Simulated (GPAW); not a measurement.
# LiBr: what the settings do to the optical spectrum, part 2 of 2

How far do the settings move the optical read-outs of LiBr?

GPAW 26.7.0; DFT, PBE, plane-wave PAW (GPAW data sets), scalar-relativistic, RPA, optical limit.

So far. Step 7 (Scissors of 1.2 eV): ε∞ goes from 3.14 to 2.90 and the main peak goes from 7.78 to 8.97 eV, at about the same cost with the bands' step included (this step alone took 7.4 s, against 7.5 s).

**8. Scissors of 1.6 eV (continued)**

The Im ε has structure finer than the step of the table below, so its rows give means over 0.5 eV, whole bins alone (the curve runs from 0 to 14.0 eV). Peaks (eV: height): base run 7.04: 4.63, 7.79: 5.89, 8.89: 4.13; scissors of 1.6 eV 8.64: 4.62, 9.35: 5.88, 10.52: 4.13.

The runs together. The Im ε by photon energy; means over each step:

```csv
photon energy (eV),base run,scissors of 1.6 eV
0.5,0.00466,0.00264
1.0,0.00959,0.00538
1.5,0.0151,0.00831
2.0,0.0216,0.0116
2.5,0.0299,0.0153
3.0,0.0409,0.0198
3.5,0.0570,0.0254
4.0,0.0839,0.0326
4.5,0.144,0.0425
5.0,0.399,0.0570
5.5,1.01,0.0806
6.0,2.47,0.129
6.5,3.81,0.316
7.0,3.91,0.870
7.5,4.77,2.08
8.0,3.99,3.74
8.5,3.13,3.93
9.0,3.89,4.36
9.5,3.53,4.69
10.0,3.50,2.86
10.5,3.14,3.93
11.0,3.29,3.52
11.5,2.71,3.66
12.0,2.59,3.15
12.5,1.62,3.35
13.0,1.21,2.85
13.5,0.906,2.75
```

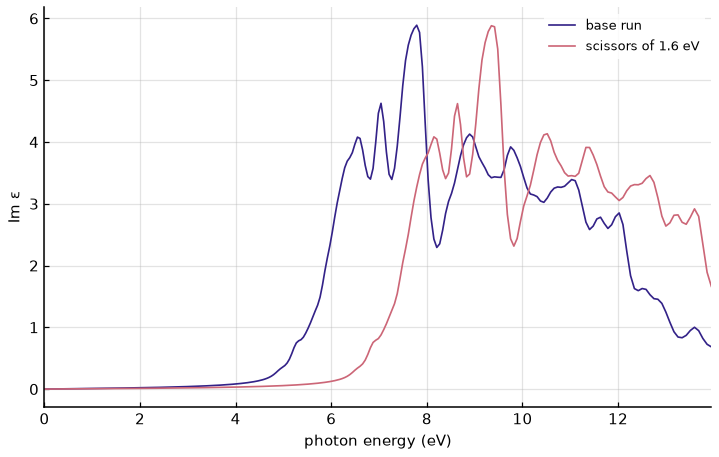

Im ε against photon energy.

ε∞ goes from 3.14 to 2.83 and the main peak goes from 7.78 to 9.37 eV, at about the same cost with the bands' step included (this step alone took 7.9 s, against 7.5 s).

**9. Scissors of 2 eV**

File df.py:

```python
from gpaw.response.df import DielectricFunction

df = DielectricFunction('full.gpw', frequencies={'type': 'nonlinear', 'domega0': 0.03, 'omega2': 8},
                        ecut=50,
                        eta=0.15,
                        nbands=36,
                        eshift=2.0,
                        txt='df.txt')
for direction in ['x']:
    df.get_dielectric_function(xc='RPA', direction=direction, filename=f'df_{direction}.csv')
```

Launch:

```sh
> OMP_NUM_THREADS=1 python df.py
```

Numbers of over 12 decimals in the logs are rounded to 6 here.

The program printed:

```text
Using integrator: PointIntegrator
NonLinearFrequencyDescriptor(from 0.000 to 62.066 eV, 492 points)
Nonperiodic BCs:  [False False False]
Using integrator: PointIntegrator
NonLinearFrequencyDescriptor(from 0.000 to 62.066 eV, 492 points)
Nonperiodic BCs:  [False False False]

Calculating chi0 body with:
    Ground state adapter containing:
    Number of spins: 1
    Number of kpoints: 1331
    Number of irreducible kpoints: 56
    Number of completely occupied states: 4
    Number of partially occupied states: 4

    Linear response parametrization:
    q_c: [0.0, 0.0, 0.0]
[...]
Calculating chi0 optical extensions with:
    Ground state adapter containing:
    Number of spins: 1
    Number of kpoints: 1331
    Number of irreducible kpoints: 56
    Number of completely occupied states: 4
    Number of partially occupied states: 4

    Linear response parametrization:
    Number of frequency points: 492
    Planewave cutoff: 50.0
    Number of bands: 36
    Number of planewaves: 27
    Broadening (eta): 0.15
Integrating chi0 head and wings.

Symmetries of q_c:
    Direct symmetries (Uq -> q): 48
    Indirect symmetries (TUq -> q): 0
In total 48 allowed symmetries.

56 groups of equivalent kpoints. 95.792637% reduction.

Integral kind: spectral function wings
```

Wall time 7.5 s (1 thread of Arm Neoverse V1, shared host); peak memory 0.19 GiB.

Numbers from this step:

```
electronic dielectric constant ε∞, mean over x, y and z (by symmetry where fewer were run) : 2.767
main peak of Im epsilon, first axis                                                        : 9.769 eV
```

The Im ε has structure finer than the step of the table below, so its rows give means over 1 eV, whole bins alone (the curve runs from 0 to 14.0 eV). Peaks (eV: height): base run 7.0: 4.63, 7.8: 5.89, 8.9: 4.13; scissors of 2 eV 9.0: 4.58, 9.8: 5.89, 10.9: 4.15.

The runs together. Im ε against photon energy; means over each step:

```csv
photon energy (eV),base run,scissors of 2 eV
1,0.00966,0.00476
2,0.0218,0.0102
3,0.0415,0.0172
4,0.0874,0.0277
5,0.447,0.0462
6,2.46,0.0914
7,3.92,0.452
8,4.06,2.48
9,3.68,3.94
10,3.42,4.08
11,3.12,3.70
12,2.39,3.46
13,1.21,3.17
```

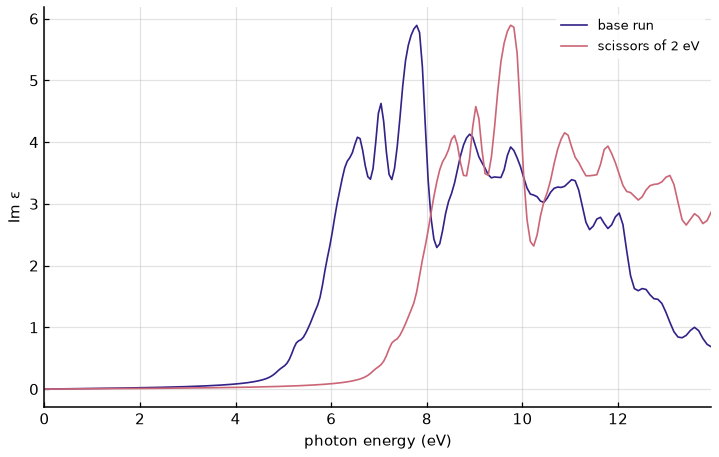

Im ε against photon energy.

ε∞ goes from 3.14 to 2.77 and the main peak goes from 7.78 to 9.77 eV, at about the same cost with the bands' step included (this step alone took 7.5 s, against 7.5 s).

**10. Runs side by side**

Times include the step that made the bands; memory is that of the last step alone.

Times are for 1 thread of Arm Neoverse V1, shared host. The series side by side:

```csv
no.,run,"electronic dielectric constant ε∞, mean over x, y and z (by symmetry where fewer were run)","main peak of Im epsilon, first axis (eV)",time,memory (GiB)
1,"dielectric function, RPA",3.138,7.778,89 s,0.19
2,scissors of 0.4 eV,3.050,8.180,91 s,0.19
3,scissors of 0.8 eV,2.970,8.572,89 s,0.19
4,scissors of 1.2 eV,2.897,8.972,89 s,0.19
5,scissors of 1.6 eV,2.829,9.373,90 s,0.19
6,scissors of 2 eV,2.767,9.769,89 s,0.19
```

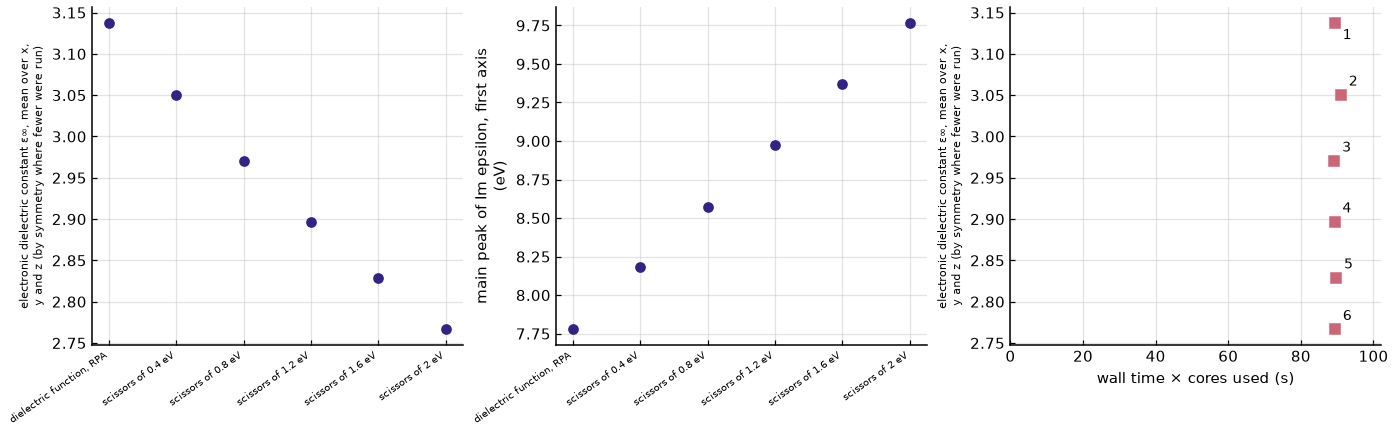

The series as plots; the last panel sets the first result against cost, with the runs numbered as in the table.

**11. What came out**

```yaml
electronic_dielectric_constant_eps_infinity_mean_over_x_y_and_z_by_symmetry_where_fewer_were_run_rpa: 3.14
main_peak_of_im_epsilon_first_axis: 7.78 eV
```

**Reading.** ε∞ moves most in “scissors of 2 eV” (-12 %), “scissors of 1.6 eV” (-10 %) and “scissors of 1.2 eV” (-8 %). On the mesh the gap is 4.93 eV and the least direct gap 4.94 eV. Across the runs of step 10 the electronic dielectric constant ε∞, mean over x, y and z (by symmetry where fewer were run) runs from 2.77 (scissors of 2 eV) to 3.14 (dielectric function, RPA). Excitons and phonon-assisted transitions are missing; PBE gaps are as a rule too small, which pulls the onset down and ε∞ up. The sum runs over mesh points, so small or evenly spaced maxima can still be ripples of the mesh.

[Machine, clock and banner lines and Python warnings are left out of the logs.]

[Logs are printed without paths, hosts, clocks, repeated set-up lines and the standing remarks that a program may print on its own settings, such as how far it seeks lower states.]

[Hosts, paths, dates, database ids (printed as entryN), source tags and the programs' standing remarks are cut or masked in the printed files.]
